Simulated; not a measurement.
# AlP2H (triplet): correlated methods under varied settings

What do other methods and options give for AlP2H (triplet) at this geometry, and how long do they take?

The runs use an electronic-structure code, Gaussian basis; the settings change from run to run.

18 further runs of the same task are left out: 8 that didn't finish, 10 set aside as unsound or not needed.

## (1) What is computed

The geometry is a PBE0/def2-TZVP stationary point (not a proven minimum) of the parent state, kept for this charge and spin.

4 atoms, charge 0, spin multiplicity 3.

Atoms are counted from 1 here; the program's logs count them from 0.

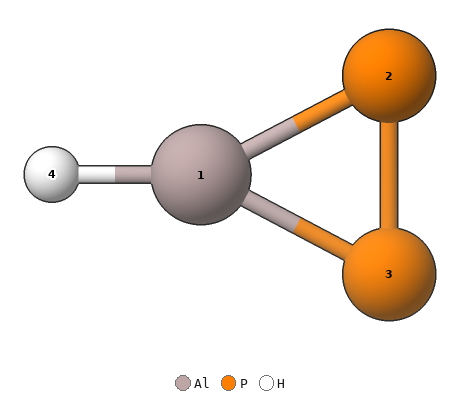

The structure; aluminium light grey, phosphorus orange, hydrogen white; atoms are numbered from 1 in the order of the file.

## (2) CCSD/cc-pVDZ

Input file in.yaml:

```yaml
crystal:
  periodic: [false, false, false]
  atoms:
    - {symbol: Al, position_ang: [0.000000, 0.000000, 1.347429]}
    - {symbol: P, position_ang: [0.000000, 1.047438, -0.634337]}
    - {symbol: P, position_ang: [0.000000, -1.047438, -0.634337]}
    - {symbol: H, position_ang: [0.000000, 0.000000, 2.916759]}
basis:
  gaussian: {orbitals: cc-pVDZ}
magnetization: {spin_polarized: true, initial_magnetization: 2}
hamiltonian: {xc: {name: PBE0}}
correlation: {method: ccsd, electrons: valence, diis_vectors: 4}
```

On the command line:

```sh
$ dft run in.yaml --threads 1 --pin off --events-out ev --progress --plain --max-ram 2393MiB
```

Output, cut to the lines that bear on the results:

```text
Functional definition: PBE0
  name "PBE0"
  cite "Adamo & Barone, J. Chem. Phys. 110, 6158 (1999) doi:10.1063/1.478522"
  cite "Perdew, Burke & Ernzerhof, Phys. Rev. Lett. 77, 3865 (1996) doi:10.1103/PhysRevLett.77.3865"
  parent pbe
[...]
608 factors; integrals over basis functions are off by at most 1.3e-3 eV
[...]
mean field -25179.17065244 eV, -925.3174544224 hartree, gradient 5.8e-6 eV, S^2 2.018096; 0 other end points of the search recorded, 0 dependent functions left out
15 core orbitals not correlated: weight in the atoms' cores, before any rotation towards them, 1.000 or more for the frozen orbitals, at most 0.000 for the correlated occupied ones
reference -25141.29099449 eV, -923.9254026685 hartree; 8, 6 occupied and 36, 38 virtual orbitals, 608 factors
second order -7.58987568 eV of doubles, -0.19520228 eV of singles
cycle   1  -7.97267137 eV  change   -1.9e-1 eV  update   8.7e-2
[...]
cycle  11  -8.30008544 eV  change    7.6e-7 eV  update   7.9e-6
Total energy: -25149.59107993 eV, -924.2304251823 hartree
```

Run time: 10 s. Hardware: 1 thread of Intel Xeon at 2.50GHz, shared host.

From the report: ⟨S²⟩ of the determinant 2.018 (pure triplet: 2.00); correlation -8.3001 eV; T1 0.010; largest double amplitude 0.06. The orbitals are Kohn-Sham ones, so correlation energy and T1 don't compare with those on Hartree-Fock orbitals.

## (3) BCCD(T) on ROHF/STO-3G

Input file in.yaml:

```yaml
crystal:
  periodic: [false, false, false]
  atoms:
    - {symbol: Al, position_ang: [0.000000, 0.000000, 1.347429]}
    - {symbol: P, position_ang: [0.000000, 1.047438, -0.634337]}
    - {symbol: P, position_ang: [0.000000, -1.047438, -0.634337]}
    - {symbol: H, position_ang: [0.000000, 0.000000, 2.916759]}
basis:
  gaussian: {orbitals: STO-3G, point_charges: [{charge: 1.00, position_ang: [3.113, -0.251, 0.186]}]}
magnetization: {spin_polarized: false, initial_magnetization: 2}
correlation: {method: bccd_t, electrons: outside_noble_gas}
```

Same command.

Output, cut to the lines that bear on the results:

```text
Functional definition: HF
  name "HF"
  cite "Fock, Z. Phys. 61, 126 (1930) doi:10.1007/BF01340294"
  parent pbe
[...]
302 factors; integrals over basis functions are off by at most 2.0e-5 eV
[...]
mean field -24852.09224217 eV, -913.2975445466 hartree, gradient 1.5e-6 eV, S^2 2.000000; 12 other end points of the search recorded, 0 dependent functions left out
[...]
determinant -24852.09224217 eV, -913.2975445466 hartree, with singles and doubles -24855.71011190 eV, -913.4304988070 hartree
determinant -24852.08792845 eV, -913.2973860204 hartree, with singles and doubles -24855.70968330 eV, -913.4304830561 hartree
determinant -24852.08112211 eV, -913.2971358919 hartree, with singles and doubles -24855.71266778 eV, -913.4305927339 hartree
determinant -24851.69200398 eV, -913.2828360644 hartree, with singles and doubles -24854.44464985 eV, -913.3839939344 hartree
[...]
determinant -24852.09224217 eV, -913.2975445466 hartree, with singles and doubles -24855.71813909 eV, -913.4307938006 hartree
determinant -24852.08792845 eV, -913.2973860204 hartree, with singles and doubles -24855.71697790 eV, -913.4307511276 hartree
determinant -24852.08112211 eV, -913.2971358919 hartree, with singles and doubles -24855.71249856 eV, -913.4305865151 hartree
[...]
15 core orbitals not correlated: weight in the atoms' cores, before any rotation towards them, 0.999 or more for the frozen orbitals, at most 0.000 for the correlated occupied ones
reference -24852.08112211 eV, -913.2971358919 hartree; 8, 6 occupied and 5, 7 virtual orbitals, 302 factors
second order -2.98576331 eV of doubles, -0.11624398 eV of singles
cycle   1  -3.62798621 eV  change    3.4e-3 eV  update   1.9e-2
[...]
cycle  11  -3.62231207 eV  change   -2.0e-6 eV  update   1.5e-5
perturbative correction -0.15745036 eV, -0.0057861940 hartree
Total energy: -24855.86088454 eV, -913.4360395993 hartree
```

Run time: 15 s. Hardware: 1 thread of Intel Xeon at 2.50GHz, shared host.

From the report: correlation -3.7798 eV; largest double amplitude 0.08.

## (4) MP2 on UHF/STO-3G

Input file in.yaml:

```yaml
crystal:
  periodic: [false, false, false]
  atoms:
    - {symbol: Al, position_ang: [0.000000, 0.000000, 1.347429]}
    - {symbol: P, position_ang: [0.000000, 1.047438, -0.634337]}
    - {symbol: P, position_ang: [0.000000, -1.047438, -0.634337]}
    - {symbol: H, position_ang: [0.000000, 0.000000, 2.916759]}
basis:
  gaussian: {orbitals: STO-3G, point_charges: [{charge: -0.50, position_ang: [3.115, 0.865, 0.254]}]}
magnetization: {spin_polarized: true, initial_magnetization: 2}
correlation: {method: mp2, electrons: all}
scf: {lower_state_search: full}
```

Launched as before.

Output, cut to the lines that bear on the results:

```text
Functional definition: HF
  name "HF"
  cite "Fock, Z. Phys. 61, 126 (1930) doi:10.1007/BF01340294"
  parent pbe
[...]
302 factors; integrals over basis functions are off by at most 2.0e-5 eV
[...]
mean field -24852.71352696 eV, -913.3203763415 hartree, gradient 2.4e-6 eV, S^2 2.096242; 14 other end points of the search recorded, 0 dependent functions left out
reference -24852.71352696 eV, -913.3203763415 hartree; 23, 21 occupied and 5, 7 virtual orbitals, 302 factors
second order -2.79493849 eV of doubles, -0.00000000 eV of singles
Total energy: -24855.50846545 eV, -913.4230884367 hartree
```

Run time: 10 s. Hardware: 1 thread of Intel Xeon at 2.50GHz, shared host.

From the report: ⟨S²⟩ of the determinant 2.096 (pure triplet: 2.00).

## (5) MRCISD+Q(relaxed)(8,6)/6-31G

Input file in.yaml:

```yaml
crystal:
  periodic: [false, false, false]
  atoms:
    - {symbol: Al, position_ang: [0.000000, 0.000000, 1.347429]}
    - {symbol: P, position_ang: [0.000000, 1.047438, -0.634337]}
    - {symbol: P, position_ang: [0.000000, -1.047438, -0.634337]}
    - {symbol: H, position_ang: [0.000000, 0.000000, 2.916759]}
basis:
  gaussian: {orbitals: 6-31G}
magnetization: {spin_polarized: false, initial_magnetization: 2}
hamiltonian: {pseudopotentials: {relativity: none}}
correlation: {method: fic_mrcisd_q_relaxed, electrons: outside_noble_gas, active_space: {window: {electrons: 8, orbitals: 6}, states: [{multiplicity: 3, weights: [0.5, 0.5]}, {multiplicity: 5, weights: [1]}], root: 0}}
scf: {lower_state_search: full}
```

The command is unchanged.

Output:

```text
Functional definition: HF
  name "HF"
  cite "Fock, Z. Phys. 61, 126 (1930) doi:10.1007/BF01340294"
  parent pbe
  exchange = exact_x
  correlation = 0
836 factors; integrals over basis functions are off by at most 8.4e-8 eV
mean field evaluation 1: about -25136.3690 eV, gradient 1.1e1 eV
mean field evaluation 2: about -25136.3779 eV, gradient 1.1e1 eV
mean field evaluation 4: about -25137.2143 eV, gradient 1.1e0 eV
mean field evaluation 8: about -25137.2234 eV, gradient 6.3e-4 eV
mean field evaluation 16: about -25136.2957 eV, gradient 2.1e-4 eV
mean field evaluation 32: about -25136.0832 eV, gradient 5.1e0 eV
mean field evaluation 64: about -25048.3472 eV, gradient 2.3e2 eV
mean field evaluation 96: about -25094.2791 eV, gradient 9.8e1 eV
mean field evaluation 128: about -25136.0576 eV, gradient 5.3e0 eV
mean field evaluation 160: about -25136.2957 eV, gradient 4.3e-4 eV
mean field evaluation 192: about -25136.2957 eV, gradient 1.6e-6 eV
mean field -25137.22338621 eV, -923.7759208212 hartree, gradient 2.5e-6 eV, S^2 2.000000; 16 other end points of the search recorded, 0 dependent functions left out
reference -25137.22338621 eV, -923.7759208212 hartree; 23, 21 occupied and 18, 20 virtual orbitals, 836 factors
state -25137.50743897 eV, -923.7863595675 hartree
state -25136.30203322 eV, -923.7420617234 hartree
contracted CI cycle   1: correlation -0.00000000 eV, -0.0000000000 hartree, residual 1.20e1 eV
contracted CI cycle   2: correlation -3.51171656 eV, -0.1290532031 hartree, residual 2.91e0 eV
contracted CI cycle   3: correlation -3.75096408 eV, -0.1378453876 hartree, residual 1.06e0 eV
contracted CI cycle   4: correlation -3.78444767 eV, -0.1390758868 hartree, residual 3.22e-1 eV
contracted CI cycle   5: correlation -3.78748164 eV, -0.1391873830 hartree, residual 1.26e-1 eV
contracted CI cycle   6: correlation -3.78803075 eV, -0.1392075625 hartree, residual 4.35e-2 eV
contracted CI cycle   7: correlation -3.78809329 eV, -0.1392098606 hartree, residual 1.44e-2 eV
contracted CI cycle   8: correlation -3.78809982 eV, -0.1392101009 hartree, residual 4.45e-3 eV
contracted CI cycle   9: correlation -3.78810047 eV, -0.1392101246 hartree, residual 1.43e-3 eV
contracted CI cycle  10: correlation -3.78810054 eV, -0.1392101272 hartree, residual 5.01e-4 eV
state -25137.50743897 eV, -923.7863595675 hartree; corrected -25141.75804348 eV, -923.9425664023 hartree
contracted CI cycle   1: correlation -0.00000000 eV, -0.0000000000 hartree, residual 1.17e1 eV
contracted CI cycle   2: correlation -3.28775199 eV, -0.1208226569 hartree, residual 2.60e0 eV
contracted CI cycle   3: correlation -3.47382089 eV, -0.1276605630 hartree, residual 1.15e0 eV
contracted CI cycle   4: correlation -3.50997031 eV, -0.1289890297 hartree, residual 3.83e-1 eV
contracted CI cycle   5: correlation -3.51440183 eV, -0.1291518852 hartree, residual 1.41e-1 eV
contracted CI cycle   6: correlation -3.51512284 eV, -0.1291783818 hartree, residual 5.71e-2 eV
contracted CI cycle   7: correlation -3.51526637 eV, -0.1291836564 hartree, residual 2.57e-2 eV
contracted CI cycle   8: correlation -3.51529599 eV, -0.1291847447 hartree, residual 1.25e-2 eV
contracted CI cycle   9: correlation -3.51530310 eV, -0.1291850061 hartree, residual 6.54e-3 eV
contracted CI cycle  10: correlation -3.51530473 eV, -0.1291850662 hartree, residual 3.08e-3 eV
contracted CI cycle  11: correlation -3.51530506 eV, -0.1291850784 hartree, residual 1.55e-3 eV
state -25136.30203322 eV, -923.7420617234 hartree; corrected -25140.20273522 eV, -923.8854098779 hartree
state -25134.25619353 eV, -923.6668785015 hartree
contracted CI cycle   1: correlation 0.00000000 eV, 0.0000000000 hartree, residual 1.13e1 eV
contracted CI cycle   2: correlation -3.14909957 eV, -0.1157272747 hartree, residual 2.26e0 eV
contracted CI cycle   3: correlation -3.31682495 eV, -0.1218910686 hartree, residual 5.89e-1 eV
contracted CI cycle   4: correlation -3.32841907 eV, -0.1223171446 hartree, residual 1.73e-1 eV
contracted CI cycle   5: correlation -3.32955282 eV, -0.1223588093 hartree, residual 5.42e-2 eV
contracted CI cycle   6: correlation -3.32966993 eV, -0.1223631130 hartree, residual 1.65e-2 eV
contracted CI cycle   7: correlation -3.32968221 eV, -0.1223635645 hartree, residual 6.02e-3 eV
contracted CI cycle   8: correlation -3.32968400 eV, -0.1223636299 hartree, residual 2.79e-3 eV
contracted CI cycle   9: correlation -3.32968431 eV, -0.1223636416 hartree, residual 1.07e-3 eV
state -25134.25619353 eV, -923.6668785015 hartree; corrected -25137.94848043 eV, -923.8025675425 hartree
Total energy: -25141.75804348 eV, -923.9425664023 hartree
```

Run time: 40 s. Hardware: 1 thread of Intel Xeon at 2.50GHz, shared host.

From the report: 56 determinants; active occupations (of the averaged states) 2.00, 1.99, 1.44, 1.01, 0.81, 0.76.

(Part 1 of 2 ends here.)
